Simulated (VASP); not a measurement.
# How a change of volume changes Ge, part 2 of 2

Strain engineering needs slopes: what does a change of volume do to the lattice and the band edges of Ge?

VASP 6.6.1, plane waves and PAW; the level of theory is named at each step.

So far. Step 5 (Band edges, r2SCAN with spin-orbit coupling): The run ends at a pressure of -1.05 GPa.

## Step 6: The table

The other members went through these steps as far as the tables show, with the same cutoff and, step by step, the same mesh; 24 runs are not shown. The session took 4.3 core hours (wall time by ranks) on a shared machine.

| volume over the relaxed volume | volume (Å³/atom) | pressure (GPa) | energy above the unstrained row (meV/atom) |
| --- | --- | --- | --- |
| 0.940 | 21.407 | 4.805 | 20.906 |
| 0.955 | 21.748 | 3.405 | 11.644 |
| 0.970 | 22.090 | 2.119 | 5.278 |
| 0.985 | 22.431 | 0.957 | 1.450 |
| 1 | 22.773 | -0.037 | 0.000 |
| 1.015 | 23.114 | -1.013 | 0.640 |
| 1.030 | 23.456 | -1.935 | 3.268 |
| 1.045 | 23.798 | -2.732 | 7.772 |
| 1.060 | 24.139 | -3.480 | 13.916 |

A cubic of the pressure in ln(V/V₀) through all rows has the slope −B at V₀: B = 67 GPa, and its curvature gives B′ = 5.0.

Band edges at TB-mBJ with spin-orbit coupling, counted from the valence-band top at Γ, spin-orbit pairs averaged, with one row partly withheld:

| volume over the relaxed volume | gap (eV) | conduction band at Γ (eV) | Δ or X valley along z (eV) | L valley along [111] (eV) | second valence level below the top (eV) | third valence level below the top (eV) |
| --- | --- | --- | --- | --- | --- | --- |
| 0.940 | 0.793 | 1.201 | 0.833 | 0.793 | 0.000 | 0.284 |
| 0.955 | 0.745 | ? | 0.860 | 0.745 | 0.000 | 0.282 |
| 0.970 | 0.699 | 0.904 | 0.887 | 0.699 | 0.000 | 0.279 |
| 0.985 | 0.655 | 0.761 | 0.913 | 0.655 | 0.000 | 0.277 |
| 1 | 0.613 | 0.623 | 0.940 | 0.613 | 0.000 | 0.274 |
| 1.015 | 0.487 | 0.487 | 0.966 | 0.572 | 0.000 | 0.272 |
| 1.030 | 0.354 | 0.354 | 0.988 | 0.532 | 0.000 | 0.269 |
| 1.045 | 0.224 | 0.224 | 1.012 | 0.493 | 0.000 | 0.267 |
| 1.060 | 0.098 | 0.098 | 1.033 | 0.456 | 0.000 | 0.265 |

Band edges at r2SCAN with spin-orbit coupling, counted from the valence-band top at Γ, spin-orbit pairs averaged:

| volume over the relaxed volume | gap (eV) | conduction band at Γ (eV) | Δ or X valley along z (eV) | L valley along [111] (eV) | second valence level below the top (eV) | third valence level below the top (eV) |
| --- | --- | --- | --- | --- | --- | --- |
| 0.940 | 0.536 | 0.856 | 0.591 | 0.536 | 0.000 | 0.298 |
| 0.955 | 0.481 | 0.699 | 0.615 | 0.481 | 0.000 | 0.296 |
| 0.970 | 0.428 | 0.546 | 0.638 | 0.428 | 0.000 | 0.293 |
| 0.985 | 0.377 | 0.397 | 0.659 | 0.377 | 0.000 | 0.290 |
| 1 | 0.252 | 0.252 | 0.680 | 0.327 | 0.000 | 0.288 |
| 1.015 | 0.111 | 0.111 | 0.699 | 0.279 | 0.000 | 0.286 |

Conduction masses, in electron masses (the axis is [001]):

| volume over the relaxed volume | Δz mass, longitudinal | Δz mass, transverse, at 0.85 of Γ–X | L [111] mass, longitudinal | L [111] mass, transverse along [1-10] |
| --- | --- | --- | --- | --- |
| 0.940 | 0.924 | 0.185 | 1.710 | 0.085 |
| 0.955 | 0.925 | 0.187 | 1.701 | 0.083 |
| 0.970 | 0.924 | 0.188 | 1.706 | 0.082 |
| 0.985 | 0.924 | 0.188 | 1.672 | 0.080 |
| 1 | 0.924 | 0.189 | 1.685 | 0.079 |
| 1.015 | 0.925 | 0.190 | 1.662 | 0.077 |

## Step 7: A fit to the known rows

The quantity to fit is the conduction level at Γ above the mean of the three top valence levels at TB-mBJ with spin-orbit coupling: 1.296, 0.997, 0.854, 0.714, 0.577, 0.444, 0.313, 0.186 eV in the rows shown.

A least-squares parabola through the 8 rows shown, with u the logarithm of the volume ratio: E = 2.839 u² − 9.224 u + 0.7137 (eV), r.m.s. residual 3.0e-4 eV.

For the withheld row, u = -0.04604, the fit gives 1.1444 eV.

## Step 8: Checking the prediction

The calculation gives 1.1443 eV, so the prediction is 0.0001 eV too high.

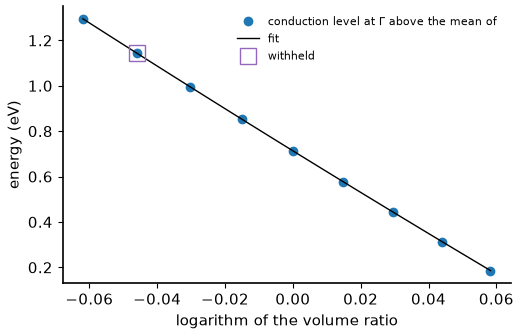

The rows, the fit and the withheld row.

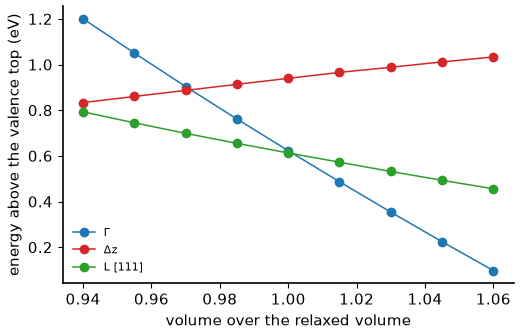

Conduction valleys at TB-mBJ with spin-orbit coupling.

## Step 9: Outcome

| Property | Result |
| --- | --- |
| bulk modulus | 67 GPa |
| gap of the unstrained cell, TB-mBJ with spin-orbit coupling | 0.61 eV |
| gap of the unstrained cell, r2SCAN with spin-orbit coupling | 0.25 eV |
| dE/d ln V of the conduction level at Γ above the mean of the three top valence levels, TB-mBJ with spin-orbit coupling | -9.22 eV |
| error of the predicted row | 0.1 meV |

In words: The slope of the energy gives 0.17 GPa at the relaxed volume where the pressure column has -0.04 GPa, a mark of the finite basis. At TB-mBJ with spin-orbit coupling the lowest conduction valley is in turn L, Γ from the first row to the last, and the gap runs between 0.10 and 0.79 eV. At zero strain Γ and L lie only 10 meV apart here, so their order is sensitive to the level and the lattice constant. At r2SCAN with spin-orbit coupling the lowest conduction valley is in turn L, Γ from the first row to the last, and the gap runs between 0.11 and 0.54 eV. At zero strain this level puts Γ lowest, whereas real Ge has its minimum at L, so crossings are misplaced. At zero strain Γ and L lie only 75 meV apart here, so their order is sensitive to the level and the lattice constant. At r2SCAN with spin-orbit coupling the gap falls under 0.05 eV in some or all rows, where bands may have changed order, so 3 rows at and beyond those points are left out of its table. The gap at PBEsol is under 0.05 eV in some or all rows and is left out; the elastic columns come from such cells and can be uneven. Hole masses are left out throughout, since the top bands are degenerate or cross in many series; of conduction masses, those of the Γ, L and (for Si and Ge under (001) strain) Δ valleys are kept where they change by under an eighth between rows. A measured gap of unstrained Ge is 0.74 eV (arxiv:cond-mat/0503738, indirect gap, 4.2 K); the static gaps here belong to the lattice relaxed at PBEsol. TB-mBJ is a potential fitted for gaps; it has no energy functional, so its total energies and forces mean nothing, and its bands tend to come out too narrow. r2SCAN opens gaps somewhat over GGA but leaves them below measured values as a rule. Δ or X levels are the lowest on their line, refined by a parabola unless they lie at X; the gap is read from all points sampled and can differ from the lowest valley by some meV, or by tens of meV where strain moves the valence top off Γ. Temperature, zero-point motion and excitons are left out.

Measured cost of this study's runs, whether or not they are used above (VASP, Ge, 2 atoms, cutoff 470 eV), on shared hosts:

| run | level | k-mesh | hardware | runs | wall time |
| --- | --- | --- | --- | --- | --- |
| cell relaxation | PBEsol | 9×9×9 | 12 MPI ranks of AMD EPYC 7R43 (Zen 3) | 1 | 11 s |
| relaxation of atoms | PBEsol | 9×9×9 | 3 MPI ranks of AMD EPYC 7R43 (Zen 3) | 9 | 10 to 15 s each |
| SCF and bands | TB-mBJ, spin-orbit | 7×7×7 | 3 MPI ranks of AMD EPYC 7R43 (Zen 3) | 9 | 2.2 to 3.2 min each |
| SCF and bands | r2SCAN, spin-orbit | 7×7×7 | 3 MPI ranks of AMD EPYC 7R43 (Zen 3) | 9 | 5.8 to 7.4 min each |

[Hosts, paths, dates, database ids (printed as entryN), source tags and the programs' standing remarks are cut or masked in the printed files.]

[In band tables of VASP the shares of atoms and orbitals are scaled to a sum of 1 inside the atoms' spheres.]
